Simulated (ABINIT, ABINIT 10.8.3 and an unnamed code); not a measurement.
# Do two plane-wave codes agree on KCl (Sylvite)?

Aim: repeat a many-body step on KCl (Sylvite) in a second program.

Calculated with ABINIT 10.8.3 and the unnamed code; PBE and many-body steps on it, plane waves.

### Step 1. The starting structure

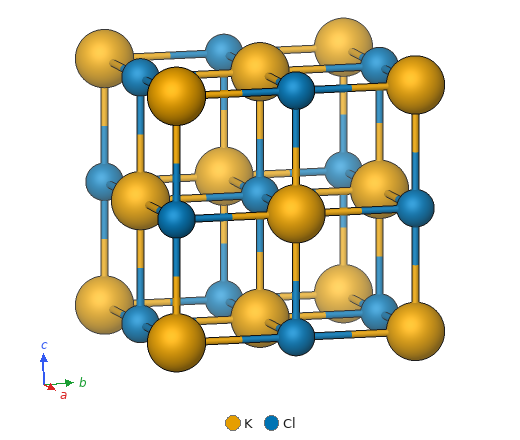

The starting structure, seen slightly off an axis (potassium orange, chlorine blue). This picture shows the conventional cell, with its axes. Some periodic images of atoms are drawn too.

The cell and positions come from the Crystallography Open Database and are kept as given unless a step says otherwise.

### Step 2. Empty states on the mesh, 4×4×4 mesh, 1147 bands

This step: ABINIT 10.8.3; DFT, PBE, plane waves, norm-conserving pseudopotentials.

The sums over transitions need many empty states on a uniform mesh; this step solves for them.

The input, run.abi:

```
acell 3*1.0 Angstrom
rprim 
  -0.000000000000 3.146470000000 3.146470000000
  3.146470000000 0.000000000000 3.146470000000
  3.146470000000 3.146470000000 -0.000000000000
ntypat 2
znucl 19 17
natom 2
typat 1 2
xred 
  0.000000000000 0.000000000000 0.000000000000
  0.500000000000 0.500000000000 0.500000000000
pp_dirpath "pseudos"
pseudos "K.upf, Cl.upf"
ecut 33
ngkpt 4 4 4
nshiftk 1
shiftk 0 0 0
kptopt 1
chksymbreak 0
irdden 1
istwfk *1
nband 1147
prtvol 0
optdriver 6
gwr_task "HDIAGO"
paral_kgb 0
occopt 1
indata_prefix "in"
outdata_prefix "out"
tmpdata_prefix "tmp"
```

Started as:

```bash
> OMP_NUM_THREADS=1 mpirun -n 4 abinit run.abi > log
```

Log:

```text
.Version 10.8.3 of ABINIT. v10.8.2 released Aug 2026.

 Symmetries : space group Fm -3 m (#225); Bravais cF (face-center cubic)
[... echo of the input left out ...]
== DATASET  1 ==================================================================
-   mpi_nproc: 4, omp_nthreads: 1 (-1 if OMP is not activated)

--- !DatasetInfo
iteration_state: {dtset: 1, }
dimensions: {natom: 2, nkpt: 8, mband: 1147, nsppol: 1, nspinor: 1, nspden: 1, mpw: 3839, }
cutoff_energies: {ecut:  33.0, pawecutdg:  -1.0, }
[...]
Direct band gap semiconductor
 Fundamental gap:     5.190 (eV)
   VBM:    -0.231 (eV) at k: [ 0.0000E+00,  0.0000E+00,  0.0000E+00]
   CBM:     4.958 (eV) at k: [ 0.0000E+00,  0.0000E+00,  0.0000E+00]
 Direct gap:         5.190 (eV) at k: [ 0.0000E+00,  0.0000E+00,  0.0000E+00]

== END DATASET(S) ==============================================================
================================================================================

 -outvars: echo values of variables after computation  --------
           etotal      0.0000000000E+00
            nband        1147
             nkpt           8
          spgroup         225
 [... the other variables as echoed above ...]

 Calculation completed.
```

Elapsed: 2.1 min, on 4 MPI ranks of Intel Xeon 6975P-C (Granite Rapids), shared host; peak memory 3.6 GiB; 8.5 min of CPU time.

Numbers from this step:

```yaml
gap: 5.190 eV
k_of_the_valence_top: 0, 0, 0
k_of_the_conduction_bottom: 0, 0, 0
least_direct_gap: 5.190 eV
k_points_computed: 8
lowest_point_of_the_top_converged_band_above_the_valence_top: 391.8834 eV
```

On this mesh the gap is 5.190 eV.

The density comes from a self-consistent run that is not shown.

### Step 3. Screening, 4×4×4 mesh, 469 bands, screening to 283 eV

The RPA dielectric matrix is built and inverted for each q.

This step: RPA screening on PBE, plane waves, norm-conserving pseudopotentials.

run.abi, as its differences from that of step 2:

```diff
@@ -20,10 +20,11 @@
 chksymbreak 0
-irdden 1
 istwfk *1
-nband 1147
-prtvol 0
-optdriver 6
-gwr_task "HDIAGO"
-paral_kgb 0
 occopt 1
+irdwfk 1
+optdriver 3
+nband 469
+ecuteps 10.4
+inclvkb 2
+awtr 1
+symchi 1
 indata_prefix "in"
```

Log:

```text
.Version 10.8.3 of ABINIT. v10.8.2 released Aug 2026.

 Symmetries : space group Fm -3 m (#225); Bravais cF (face-center cubic)
[... echo of the input left out ...]
== DATASET  1 ==================================================================
-   mpi_nproc: 4, omp_nthreads: 1 (-1 if OMP is not activated)

--- !DatasetInfo
iteration_state: {dtset: 1, }
dimensions: {natom: 2, nkpt: 8, mband: 469, nsppol: 1, nspinor: 1, nspden: 1, mpw: 3839, }
cutoff_energies: {ecut:  33.0, pawecutdg:  -1.0, }
electrons: {nelect:   1.60000000E+01, charge:   0.00000000E+00, occopt:   1.00000000E+00, tsmear:   1.00000000E-02, }

 SCREENING: Calculation of the susceptibility and dielectric matrices

 Based on a program developped by R.W. Godby, V. Olevano, G. Onida, and L. Reining.
 Incorporated in ABINIT by V. Olevano, G.-M. Rignanese, and M. Torrent.
.Using double precision arithmetic ; gwpc =  8

[... cell and pseudopotentials left out ...]
--------------------------------------------------------------------------------

 ==== K-mesh for the wavefunctions ====
 Number of points in the irreducible wedge :     8
[... list of points left out ...]
 Together with 48 symmetry operations and time-reversal symmetry
 yields    64 points in the full Brillouin Zone.

 ==== Q-mesh for the screening function ====
 Number of points in the irreducible wedge :     8
[... list of points left out ...]
 Together with 48 symmetry operations and time-reversal symmetry
 yields    64 points in the full Brillouin Zone.

 setmesh: FFT mesh size selected  =    36x   36x   36
          total number of points  =        46656

 vcoul_init : cutoff-mode = AUXILIARY_FUNCTION
 q-points for optical limit:   1
     1)      0.000010    0.000020    0.000030

- screening: taking advantage of time-reversal symmetry
- Maximum band index for partially occupied states nbvw = 8
- Remaining bands to be divided among processors   nbcw = 461
- Number of bands treated by each node ~115

 Number of electrons calculated from density =   16.0000; Expected =   16.0000
 average of density, n =  0.038056
 r_s =    1.8443
 omega_plasma =   18.8177 [eV]

 calculating chi0 at frequencies [eV] :
  1    0.000000E+00    0.000000E+00
  2    0.000000E+00    1.881772E+01

--------------------------------------------------------------------------------
  q-point number  1        q = ( 0.000000, 0.000000, 0.000000) [r.l.u.]
--------------------------------------------------------------------------------
[... chi0 elements left out ...]
 For q-point:  0.000010 0.000020 0.000030
  dielectric constant =   2.1775
  dielectric constant without local fields =   2.5858

  Average fulfillment of the sum rule on Im[epsilon] for q-point    1 :     88.26  [%]
[... wings left out ...]
  q-point number  2        q = ( 0.250000, 0.000000, 0.000000) [r.l.u.]
--------------------------------------------------------------------------------
[... chi0 elements left out ...]
  Average fulfillment of the sum rule on Im[epsilon] for q-point    2 :     88.90  [%]

 [... 6 further q-points ...]
```

Elapsed: 8.8 min, on 4 MPI ranks; peak memory 3.6 GiB; 35 min of CPU time.

This step gave:

- ε∞ with local fields, on this mesh, along the program's q direction: 2.178
- the same without local fields: 2.586
- plasma frequency: 18.82 eV
- plane waves in the screening matrix: 645

Local fields lower ε∞ by 16 %.

### Step 4. ABINIT, norm-conserving, Godby-Needs plasmon pole

The self-energy is evaluated for the states that the input lists, and the levels follow from it, in one-shot runs by the linearised quasiparticle equation.

This step: G0W0 on PBE, plane waves, norm-conserving pseudopotentials.

run.abi, as its differences from that of step 3:

```diff
@@ -23,8 +23,15 @@
 irdwfk 1
-optdriver 3
+optdriver 4
 nband 469
+gwcalctyp 0
+ecutsigx 33
+symsigma 1
+nkptgw 1
+kptgw 
+  0.0000000000 0.0000000000 0.0000000000
+bdgw 
+  6 12
 ecuteps 10.4
-inclvkb 2
-awtr 1
-symchi 1
+irdscr 1
+ppmodel 1
 indata_prefix "in"
```

Log:

```text
.Version 10.8.3 of ABINIT. v10.8.2 released Aug 2026.

 Symmetries : space group Fm -3 m (#225); Bravais cF (face-center cubic)
[... echo of the input left out ...]
== DATASET  1 ==================================================================
-   mpi_nproc: 4, omp_nthreads: 1 (-1 if OMP is not activated)

--- !DatasetInfo
iteration_state: {dtset: 1, }
dimensions: {natom: 2, nkpt: 8, mband: 469, nsppol: 1, nspinor: 1, nspden: 1, mpw: 3839, }
cutoff_energies: {ecut:  33.0, pawecutdg:  -1.0, }
electrons: {nelect:   1.60000000E+01, charge:   0.00000000E+00, occopt:   1.00000000E+00, tsmear:   1.00000000E-02, }

 SIGMA: Calculation of the GW corrections

 Based on a program developped by R.W. Godby, V. Olevano, G. Onida, and L. Reining.
 Incorporated in ABINIT by V. Olevano, G.-M. Rignanese, and M. Torrent.
.Using double precision arithmetic ; gwpc =  8

[... cell and pseudopotentials left out ...]
--------------------------------------------------------------------------------

 ==== K-mesh for the wavefunctions ====
 Number of points in the irreducible wedge :     8
[... list of points left out ...]
 Together with 48 symmetry operations and time-reversal symmetry
 yields    64 points in the full Brillouin Zone.

 ==== Q-mesh for screening function ====
 Number of points in the irreducible wedge :     8
[... list of points left out ...]
 Together with 48 symmetry operations and time-reversal symmetry
 yields    64 points in the full Brillouin Zone.

 vcoul_init : cutoff-mode = AUXILIARY_FUNCTION
 q-points for optical limit:   1
     1)      0.000010    0.000020    0.000030
 setmesh: FFT mesh size selected  =    45x   45x   45
          total number of points  =        91125

 Number of electrons calculated from density =   16.0000; Expected =   16.0000
 average of density, n =  0.038056
 r_s =    1.8443
 omega_plasma =   18.8177 [eV]

 === KS Band Gaps ===
  >>>> For spin  1
   Minimum direct gap =   5.1895 [eV], located at k-point      :   0.0000  0.0000  0.0000
   Fundamental gap    =   5.1895 [eV], Top of valence bands at :   0.0000  0.0000  0.0000
                                       Bottom of conduction at :   0.0000  0.0000  0.0000
 SIGMA fundamental parameters:
 PLASMON POLE MODEL  1
 number of plane-waves for SigmaX                 3839
 number of plane-waves for SigmaC and W            645
 number of plane-waves for wavefunctions          3839
 number of bands                                   469
 number of independent spin polarizations            1
 number of spinorial components                      1
 number of k-points in IBZ                           8
 number of q-points in IBZ                           8
 number of symmetry operations                      48
 number of k-points in BZ                           64
 number of q-points in BZ                           64
 number of frequencies for dSigma/dE                 9
 frequency step for dSigma/dE [eV]                0.25
 number of omega for Sigma on real axis              0
 max omega for Sigma on real axis  [eV]           0.00
 zcut for avoiding poles [eV]                     0.10

 EPSILON^-1 parameters (SCR file):
 dimension of the eps^-1 matrix on file            645
 dimension of the eps^-1 matrix used               645
 number of plane-waves for wavefunctions          3839
 number of bands                                   469
 number of q-points in IBZ                           8
 number of frequencies                               2
 number of real frequencies                          1
 number of imag frequencies                          1

 matrix elements of self-energy operator (all in [eV])

 Perturbative Calculation

--- !SelfEnergy_ee
iteration_state: {dtset: 1, }
kpoint     : [   0.000,    0.000,    0.000, ]
spin       : 1
KS_gap     :    5.190
QP_gap     :    8.203
Delta_QP_KS:    3.014
data: !SigmaeeData |
     Band     E0 <VxcDFT>   SigX SigC(E0)      Z dSigC/dE  Sig(E)    E-E0       E
        6  -0.231 -14.148 -18.664   1.565   0.807  -0.240 -16.528  -2.381  -2.612
        7  -0.231 -14.148 -18.664   1.565   0.807  -0.240 -16.528  -2.381  -2.612
        8  -0.231 -14.148 -18.664   1.565   0.807  -0.240 -16.528  -2.381  -2.612
        9   4.958  -6.955  -3.245  -2.984   0.872  -0.146  -6.322   0.633   5.591
       10   8.135  -8.956  -4.051  -3.134   0.867  -0.153  -7.421   1.535   9.671
       11   8.135  -8.956  -4.051  -3.134   0.867  -0.153  -7.421   1.535   9.671
       12   8.135  -8.956  -4.051  -3.134   0.867  -0.153  -7.421   1.535   9.671

== END DATASET(S) ==============================================================
================================================================================

 -outvars: echo values of variables after computation  --------
           etotal      0.0000000000E+00
            nband         469
             nkpt           8
          spgroup         225
 [... the other variables as echoed above ...]

 Calculation completed.
```

Run time: 3.4 min. Hardware: 4 MPI ranks; peak memory 4.1 GiB; 13 min of CPU time.

This step gave:

| Item | Value |
| --- | --- |
| G0W0 gap on the points computed | 8.203 eV |
| starting gap on the mesh | 5.190 eV |
| k of the valence top | 0, 0, 0 |
| k of the conduction bottom | 0, 0, 0 |
| Z at the valence top | 0.807 |
| Z at the conduction bottom | 0.872 |
| least direct G0W0 gap on the computed points | 8.203 eV |

The gap on the mesh goes from 5.19 eV to 8.20 eV, a correction of +3.01 eV.

### Step 5. Screening, 4×4×4 mesh, 469 bands, screening to 283 eV

This step: RPA screening on PBE, plane waves, norm-conserving pseudopotentials.

run.abi, as its differences from that of step 4:

```diff
@@ -23,15 +23,14 @@
 irdwfk 1
-optdriver 4
+optdriver 3
 nband 469
-gwcalctyp 0
-ecutsigx 33
-symsigma 1
-nkptgw 1
-kptgw 
-  0.0000000000 0.0000000000 0.0000000000
-bdgw 
-  6 12
 ecuteps 10.4
-irdscr 1
-ppmodel 1
+inclvkb 2
+awtr 1
+symchi 1
+gwcalctyp 2
+nfreqre 16
+freqremax 40 eV
+nfreqim 8
+spmeth 1
+nomegasf 120
 indata_prefix "in"
```

Log:

```text
.Version 10.8.3 of ABINIT. v10.8.2 released Aug 2026.

 Symmetries : space group Fm -3 m (#225); Bravais cF (face-center cubic)
[... echo of the input left out ...]
== DATASET  1 ==================================================================
-   mpi_nproc: 4, omp_nthreads: 1 (-1 if OMP is not activated)

--- !DatasetInfo
iteration_state: {dtset: 1, }
dimensions: {natom: 2, nkpt: 8, mband: 469, nsppol: 1, nspinor: 1, nspden: 1, mpw: 3839, }
cutoff_energies: {ecut:  33.0, pawecutdg:  -1.0, }
electrons: {nelect:   1.60000000E+01, charge:   0.00000000E+00, occopt:   1.00000000E+00, tsmear:   1.00000000E-02, }

 SCREENING: Calculation of the susceptibility and dielectric matrices

 Based on a program developped by R.W. Godby, V. Olevano, G. Onida, and L. Reining.
 Incorporated in ABINIT by V. Olevano, G.-M. Rignanese, and M. Torrent.
.Using double precision arithmetic ; gwpc =  8

[... cell and pseudopotentials left out ...]
--------------------------------------------------------------------------------

 ==== K-mesh for the wavefunctions ====
 Number of points in the irreducible wedge :     8
[... list of points left out ...]
 Together with 48 symmetry operations and time-reversal symmetry
 yields    64 points in the full Brillouin Zone.

 ==== Q-mesh for the screening function ====
 Number of points in the irreducible wedge :     8
[... list of points left out ...]
 Together with 48 symmetry operations and time-reversal symmetry
 yields    64 points in the full Brillouin Zone.

 setmesh: FFT mesh size selected  =    36x   36x   36
          total number of points  =        46656

 vcoul_init : cutoff-mode = AUXILIARY_FUNCTION
 q-points for optical limit:   1
     1)      0.000010    0.000020    0.000030

- screening: taking advantage of time-reversal symmetry
- Maximum band index for partially occupied states nbvw = 8
- Remaining bands to be divided among processors   nbcw = 461
- Number of bands treated by each node ~115

 Number of electrons calculated from density =   16.0000; Expected =   16.0000
 average of density, n =  0.038056
 r_s =    1.8443
 omega_plasma =   18.8177 [eV]

 calculating chi0 at frequencies [eV] :
  1    0.000000E+00    0.000000E+00
  2    2.666667E+00    0.000000E+00
  3    5.333333E+00    0.000000E+00
[...]
23    0.000000E+00    4.792545E+01
 24    0.000000E+00    6.747955E+01

--------------------------------------------------------------------------------
  q-point number  1        q = ( 0.000000, 0.000000, 0.000000) [r.l.u.]
--------------------------------------------------------------------------------
[... chi0 elements left out ...]
  [... further frequencies ...]

 No. of calculated frequencies >  15, stop printing
 For q-point:  0.000010 0.000020 0.000030
  dielectric constant =   2.1964
  dielectric constant without local fields =   2.6123

  Average fulfillment of the sum rule on Im[epsilon] for q-point    1 :     88.26  [%]
[... wings left out ...]
  q-point number  2        q = ( 0.250000, 0.000000, 0.000000) [r.l.u.]
--------------------------------------------------------------------------------
[... chi0 elements left out ...]
  [... further frequencies ...]

 No. of calculated frequencies >  15, stop printing
  Average fulfillment of the sum rule on Im[epsilon] for q-point    2 :     88.90  [%]

 [... 6 further q-points ...]
```

The job ended after 35 min (4 MPI ranks; peak memory 5.2 GiB).

This step gave:

```yaml
eps_infinity_with_local_fields_on_this_mesh_along_the_program_s_q_direction: 2.196
the_same_without_local_fields: 2.612
plasma_frequency: 18.82 eV
plane_waves_in_the_screening_matrix: 645
```

(Continued in part 2 of 2.)

[Paths, hosts, dates, memory and timing lines, banners, echoed tables and standing remarks are left out of the program output.]

[Logs are printed without paths, hosts, clocks, repeated set-up lines and the standing remarks that a program may print on its own settings, such as how far it seeks lower states.]

[Runs of the session that timed out or met a known fault of the program may be left out.]

[Hosts, paths, dates, database ids (printed as entryN), source tags and the programs' standing remarks are cut or masked in the printed files.]

[G0W0 gaps are taken among the corrected bands and points alone; a level outside them can change the order at an edge.]

[Where the unnamed code stands beside ABINIT at settings called matched, ABINIT's density can come from a denser mesh and the files from another edition; pairs whose starting gaps differed by over 0.03 eV were left out, so agreement reads better than it is.]
